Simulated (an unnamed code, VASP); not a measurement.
# BW2: VASP beside the unnamed code

Wanted: the spread between two codes on one cell, functional and k mesh.

Program: the unnamed code. Level of theory: plane waves, with VASP 6.6.1 beside it; relaxation of cell and atoms at r2SCAN with rVV10. Results are calculated unless marked as measured.

### Step 1. The structure

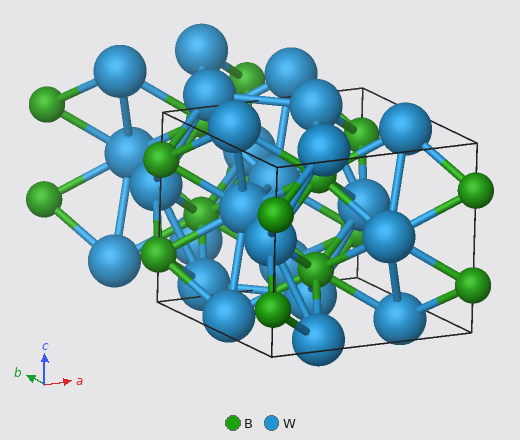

The starting structure, seen slightly off an axis (boron green, tungsten blue). 1×2×1 cells are drawn. This picture shows the conventional cell, with its axes. Some periodic images of atoms are drawn too.

### Step 2. VASP: relaxation of cell and atoms, r2SCAN with rVV10

The relaxed volume is the usual yardstick between codes: its relative difference is about their pressure difference at one cell divided by the bulk modulus.

Lines of VASP's logs that name or quote its potential files are left out.

INCAR

```
SYSTEM = BW2
PREC = Accurate
ENCUT = 520
EDIFF = 1E-06
NELM = 100
ISMEAR = -1
SIGMA = 0.05
LREAL = .FALSE.
ALGO = Normal
METAGGA = R2SCAN
LUSE_VDW = .TRUE.
IVDW_NL = 2
BPARAM = 11.95
CPARAM = 0.0093
LASPH = .TRUE.
NBANDS = 21
LORBIT = 11
LWAVE = .FALSE.
LCHARG = .FALSE.
KPAR = 4
IBRION = 2
NSW = 60
ISIF = 3
EDIFFG = -0.01
```

POSCAR

```
BW2
1.0
   -2.7840000000      2.7840000000      2.3720000000
    2.7840000000     -2.7840000000      2.3720000000
    2.7840000000      2.7840000000     -2.3720000000
B W
2 4
Direct
    0.2500000000      0.2500000000      0.0000000000
    0.7500000000      0.7500000000      0.0000000000
    0.6692000000      0.1692000000      0.8384000000
    0.1692000000      0.3308000000      0.5000000000
    0.3308000000      0.8308000000      0.1616000000
    0.8308000000      0.6692000000      0.5000000000
```

KPOINTS

```
Automatic mesh
0
Gamma
5 5 5
0 0 0
```

Potentials, in the order of the species: B and W (PBE family, release 64).

Started as:

```bash
mpirun -np 4 vasp_std
```

Numbers of over 12 decimals in the logs are rounded to 6 here.

Log:

```text
[banner, memory and clock lines left out]
running    4 mpi-ranks, on    1 nodes
 distrk:  each k-point on    1 cores,    4 groups
 distr:  one band on    1 cores,    1 groups

 POSCAR found type information on POSCAR B W
 POSCAR found :  2 types and       6 ions
|                                                                             |
|               ----> ADVICE to this user running VASP <----                  |
|                                                                             |
|     You have switched on vdW-DFT.                                           |
|     This routine was written and supplied by Jiri Klimes. We recommend      |
|     that you carefully read and cite the following publications:            |
|       J. Klimes, D.R. Bowler, A. Michelides                                 |
|          J. Phys.: Cond Matt. 22 022201 (2010)                              |
|       J. Klimes, D.R. Bowler, A. Michelides                                 |
|          Phys. Rev. B. 83, 195131 (2011)                                    |
|     and references therein.                                                 |
|                                                                             |

|                                                                             |
|               ----> ADVICE to this user running VASP <----                  |
|                                                                             |
|     You enforced a specific xc type in the INCAR file but a different       |
|     [... a line on the potential file left out ...]
|     I HOPE YOU KNOW WHAT YOU ARE DOING!                                     |
|                                                                             |

 LDA part: xc-table for (None), standard interpolation
 POSCAR, INCAR and KPOINTS ok, starting setup
 FFT: planning ... GRIDC
 FFT: planning ... GRID_SOFT
 FFT: planning ... GRID
 WAVECAR not read
 entering main loop
       N       E                     dE             d eps       ncg     rms          rms(c)
Total rVV10 correction in eV:      0.4380262    48.9894232
Total rVV10 correction in eV:      0.4380262    48.9894232
Total rVV10 correction in eV:      0.4380262    48.9894232
Total rVV10 correction in eV:      0.4380262    48.9894232
DAV:   1    -0.478625013097E+02   -0.47863E+02   -0.14161E+04   756   0.136E+03
DAV:   2    -0.210945241793E+03   -0.16308E+03   -0.15291E+03   893   0.331E+02
DAV:   3    -0.224501127084E+03   -0.13556E+02   -0.12837E+02  1088   0.697E+01
DAV:   4    -0.224872109933E+03   -0.37098E+00   -0.36736E+00  1078   0.118E+01
DAV:   5    -0.224879437391E+03   -0.73275E-02   -0.73038E-02  1062   0.148E+00    0.449E+01
Total rVV10 correction in eV:      0.3943969    48.9894232
Total rVV10 correction in eV:      0.3943969    48.9894232
Total rVV10 correction in eV:      0.3943969    48.9894232
Total rVV10 correction in eV:      0.3943969    48.9894232
DAV:   6    -0.222154342960E+03    0.27251E+01   -0.13328E+01   942   0.179E+01    0.235E+01
Total rVV10 correction in eV:      0.3599071    48.9894232
Total rVV10 correction in eV:      0.3599071    48.9894232
Total rVV10 correction in eV:      0.3599071    48.9894232
Total rVV10 correction in eV:      0.3599071    48.9894232
DAV:   7    -0.221883905876E+03    0.27044E+00   -0.18955E+00  1012   0.900E+00    0.617E+00
Total rVV10 correction in eV:      0.3498130    48.9894232
Total rVV10 correction in eV:      0.3498130    48.9894232
Total rVV10 correction in eV:      0.3498130    48.9894232
Total rVV10 correction in eV:      0.3498130    48.9894232
DAV:   8    -0.221861574756E+03    0.22331E-01   -0.10447E-01   970   0.212E+00    0.817E-01
Total rVV10 correction in eV:      0.3486599    48.9894232
Total rVV10 correction in eV:      0.3486599    48.9894232
Total rVV10 correction in eV:      0.3486599    48.9894232
Total rVV10 correction in eV:      0.3486599    48.9894232
DAV:   9    -0.221862334905E+03   -0.76015E-03   -0.11891E-02   996   0.668E-01    0.181E-01
Total rVV10 correction in eV:      0.3491163    48.9894232
Total rVV10 correction in eV:      0.3491163    48.9894232
Total rVV10 correction in eV:      0.3491163    48.9894232
Total rVV10 correction in eV:      0.3491163    48.9894232
DAV:  10    -0.221862571844E+03   -0.23694E-03   -0.99924E-04  1065   0.187E-01    0.574E-02
Total rVV10 correction in eV:      0.3492804    48.9894232
Total rVV10 correction in eV:      0.3492804    48.9894232
Total rVV10 correction in eV:      0.3492804    48.9894232
Total rVV10 correction in eV:      0.3492804    48.9894232
DAV:  11    -0.221862632080E+03   -0.60236E-04   -0.14289E-04  1022   0.790E-02    0.240E-02
Total rVV10 correction in eV:      0.3492388    48.9894232
[...]
Total rVV10 correction in eV:      0.3325093    48.9894232
DAV:   6    -0.221804121890E+03   -0.33162E-05   -0.50033E-05   942   0.430E-02    0.125E-02
Total rVV10 correction in eV:      0.3325288    48.9894232
Total rVV10 correction in eV:      0.3325288    48.9894232
Total rVV10 correction in eV:      0.3325288    48.9894232
Total rVV10 correction in eV:      0.3325288    48.9894232
DAV:   7    -0.221804123044E+03   -0.11535E-05   -0.53359E-06   947   0.148E-02    0.547E-03
Total rVV10 correction in eV:      0.3325453    48.9894232
Total rVV10 correction in eV:      0.3325453    48.9894232
Total rVV10 correction in eV:      0.3325453    48.9894232
Total rVV10 correction in eV:      0.3325453    48.9894232
DAV:   8    -0.221804121519E+03    0.15250E-05   -0.40639E-07   518   0.423E-03    0.245E-03
Total rVV10 correction in eV:      0.3325414    48.9894232
Total rVV10 correction in eV:      0.3325414    48.9894232
Total rVV10 correction in eV:      0.3325414    48.9894232
Total rVV10 correction in eV:      0.3325414    48.9894232
DAV:   9    -0.221804121625E+03   -0.10574E-06   -0.73819E-08   508   0.241E-03
Total rVV10 correction in eV:      0.3325407    48.9894232
Total rVV10 correction in eV:      0.3325407    48.9894232
Total rVV10 correction in eV:      0.3325407    48.9894232
Total rVV10 correction in eV:      0.3325407    48.9894232
Total rVV10 correction in eV:      0.3325421    48.9894232
Total rVV10 correction in eV:      0.3325421    48.9894232
Total rVV10 correction in eV:      0.3325421    48.9894232
Total rVV10 correction in eV:      0.3325421    48.9894232
   2 F= -.22180412E+03 E0= -.22179429E+03  d E =0.585093E-01
[...]
3 F= -.22187241E+03 E0= -.22186203E+03  d E =-.977742E-02
[...]
4 F= -.22187341E+03 E0= -.22186352E+03  d E =-.100595E-02
 trial-energy change:   -0.001006  1 .order   -0.000997   -0.003630    0.001636
 step:   0.5915(harm=  0.5896)  dis= 0.00289  next Energy=  -221.873666 (dE=-0.126E-02)
 bond charge predicted
       N       E                     dE             d eps       ncg     rms          rms(c)
Total rVV10 correction in eV:      0.3447150    48.9894231
Total rVV10 correction in eV:      0.3447150    48.9894231
Total rVV10 correction in eV:      0.3447150    48.9894231
Total rVV10 correction in eV:      0.3447150    48.9894231
DAV:   1    -0.221873597044E+03   -0.18322E-03   -0.38507E-02   756   0.107E+00    0.592E-02
Total rVV10 correction in eV:      0.3446947    48.9894231
Total rVV10 correction in eV:      0.3446947    48.9894231
Total rVV10 correction in eV:      0.3446947    48.9894231
Total rVV10 correction in eV:      0.3446947    48.9894231
DAV:   2    -0.221873671149E+03   -0.74105E-04   -0.53562E-04  1102   0.149E-01    0.341E-02
Total rVV10 correction in eV:      0.3446764    48.9894231
Total rVV10 correction in eV:      0.3446764    48.9894231
Total rVV10 correction in eV:      0.3446764    48.9894231
Total rVV10 correction in eV:      0.3446764    48.9894231
DAV:   3    -0.221873665270E+03    0.58785E-05   -0.25293E-05   933   0.295E-02    0.119E-02
Total rVV10 correction in eV:      0.3446727    48.9894231
Total rVV10 correction in eV:      0.3446727    48.9894231
Total rVV10 correction in eV:      0.3446727    48.9894231
Total rVV10 correction in eV:      0.3446727    48.9894231
DAV:   4    -0.221873666120E+03   -0.84998E-06   -0.23561E-06   813   0.994E-03
Total rVV10 correction in eV:      0.3446780    48.9894231
Total rVV10 correction in eV:      0.3446780    48.9894231
Total rVV10 correction in eV:      0.3446780    48.9894231
Total rVV10 correction in eV:      0.3446780    48.9894231
Total rVV10 correction in eV:      0.3446762    48.9894231
Total rVV10 correction in eV:      0.3446762    48.9894231
Total rVV10 correction in eV:      0.3446762    48.9894231
Total rVV10 correction in eV:      0.3446762    48.9894231
   5 F= -.22187367E+03 E0= -.22186363E+03  d E =-.125777E-02
 curvature:  -0.31 expect dE=-0.288E-05 dE for cont linesearch -0.609E-07
 trial: gam=-0.00780 g(F)=  0.383E-06 g(S)=  0.889E-05 ort = 0.296E-04 (trialstep = 0.803E+00)
 search vector abs. value=  0.908E-05
 reached required accuracy - stopping structural energy minimisation
```

Hardware: 4 MPI ranks of Intel Xeon 6975P-C (Granite Rapids), shared host.

OUTCAR, selected parts (step 2):

```text
ion  position               nearest neighbor table
   1  0.250  0.250  0.000-   3 2.38   4 2.38   5 2.38   6 2.38   6 2.38   5 2.38   4 2.38   3 2.38

  LATTYP: Found a body centered tetragonal cell.
 ALAT       =     5.5680000000
 C/A-ratio  =     0.8520114943

 Subroutine GETGRP returns: Found 16 space group operations
 (whereof  8 operations were pure point group operations)

The static configuration has the point symmetry C_4h.
 The point group associated with its full space group is D_4h.

 Found     18 irreducible k-points:

   k-points           NKPTS =     18   k-points in BZ     NKDIM =     18   number of bands    NBANDS=     21

   dimension x,y,z NGX =    36 NGY =   36 NGZ =   36
   dimension x,y,z NGXF=    72 NGYF=   72 NGZF=   72

   ENCUT  =  520.0 eV  38.22 Ry    6.18 a.u.   8.55  8.55  8.55*2*pi/ulx,y,z

   NELECT =      30.0000    total number of electrons

 k-points in reciprocal lattice and weights: Automatic mesh
   0.00000000  0.00000000  0.00000000       0.008
   0.20000000 -0.00000000  0.00000000       0.064
   0.40000000  0.00000000  0.00000000       0.064
   0.20000000  0.20000000  0.00000000       0.064
   0.40000000  0.20000000  0.00000000       0.128
  -0.40000000  0.20000000  0.00000000       0.128
  -0.20000000  0.20000000  0.00000000       0.032
   0.40000000  0.40000000  0.00000000       0.064
  -0.40000000  0.40000000  0.00000000       0.032
[...]
-0.40000000  0.40000000  0.40000000       0.032
  -0.40000000 -0.40000000  0.40000000       0.016

 average (electrostatic) potential at core
       1 -25.9226       2 -25.9226       3 -42.9279       4 -42.9279       5 -42.9279
       6 -42.9279

 E-fermi :   8.3357

 k-point     1 :       0.0000    0.0000    0.0000
  band No.  band energies     occupation
    ...
     11       4.8106      2.00000
     12       5.3647      2.00000
     13       6.7903      2.00000
     14       7.3617      2.00000
     15       8.3062      1.28630
     16       9.2363      0.00000
     17       9.2363      0.00000
     18       9.9947      0.00000
     19      10.8970      0.00000
     20      10.8970      0.00000
    ...

 k-point     2 :       0.2000   -0.0000    0.0000
  band No.  band energies     occupation
    ...
     11       5.1516      2.00000
     12       6.1085      2.00000
     13       6.3854      2.00000
     14       6.9115      2.00000
     15       8.0643      1.99126
     16       9.1644      0.00000
     17       9.5612      0.00000
     18      10.4362      0.00000
     19      10.7921      0.00000
     20      10.8736      0.00000
    ...

 k-point     3 :       0.4000    0.0000    0.0000
  band No.  band energies     occupation
    ...
     11       5.0368      2.00000
     12       5.6241      2.00000
     13       6.2375      2.00000
     14       6.7498      2.00000
     15       7.9719      1.99862
     16       9.6186      0.00000
     17      10.2783      0.00000
     18      10.3241      0.00000
     19      10.6086      0.00000
     20      11.0026      0.00000
    ...

  Total       -0.0058896     -0.0058896      0.0321845      0.0000000     -0.0000000      0.0000000
  in kB       -0.1296178     -0.1296178      0.7083162      0.0000000     -0.0000000      0.0000000
  external PRESSURE =       0.1496936 kB  Pullay stress =       0.0000000 kB

  energy-cutoff  :      520.00
  volume of cell :       72.80
      direct lattice vectors                 reciprocal lattice vectors
    -2.772439009  2.772439009  2.367806444     0.000000000  0.180346618  0.211165909
     2.772439009 -2.772439009  2.367806444     0.180346618  0.000000000  0.211165909
     2.772439009  2.772439009 -2.367806444     0.180346618  0.180346618  0.000000000

 POSITION                                       TOTAL-FORCE (eV/Angst)
 -----------------------------------------------------------------------------------
      0.00000      0.00000      1.18390        -0.000000      0.000000      0.000000
      0.00000      0.00000      3.55171        -0.000000      0.000000      0.000000
      0.93361      3.70605      0.00000         0.000996      0.000996      0.000000
      1.83883      0.93361     -0.00000        -0.000996      0.000996     -0.000000
      1.83883     -0.93361      2.36781        -0.000996     -0.000996     -0.000000
      0.93361      1.83883      2.36781         0.000996     -0.000996     -0.000000
 -----------------------------------------------------------------------------------
    total drift:                               -0.000000      0.000000      0.000000

  FREE ENERGIE OF THE ION-ELECTRON SYSTEM (eV)
  ---------------------------------------------------
  free  energy   TOTEN  =      -221.8736661203 eV

  energy  without entropy=     -221.8536020903  energy(sigma->0) =     -221.86363411

 reached required accuracy - stopping structural energy minimisation

 total charge
# of ion       s       p       d       tot
------------------------------------------
    1        0.685   1.136   0.000   1.820
    2        0.685   1.136   0.000   1.820
    3        0.629   0.802   4.295   5.726
    4        0.629   0.802   4.295   5.726
    5        0.629   0.802   4.295   5.726
    6        0.629   0.802   4.295   5.726
--------------------------------------------------
tot          3.887   5.480  17.179  26.546

[... 3 further parts left out ...]
```

[end of part 1 of 2]

[Lines on the potential files, build, host, timing and source positions are cut from VASP's logs without a mark.]

[Logs are printed without paths, hosts, clocks, repeated set-up lines and the standing remarks that a program may print on its own settings, such as how far it seeks lower states.]

[Hosts, paths, dates, database ids (printed as entryN), source tags and the programs' standing remarks are cut or masked in the printed files.]
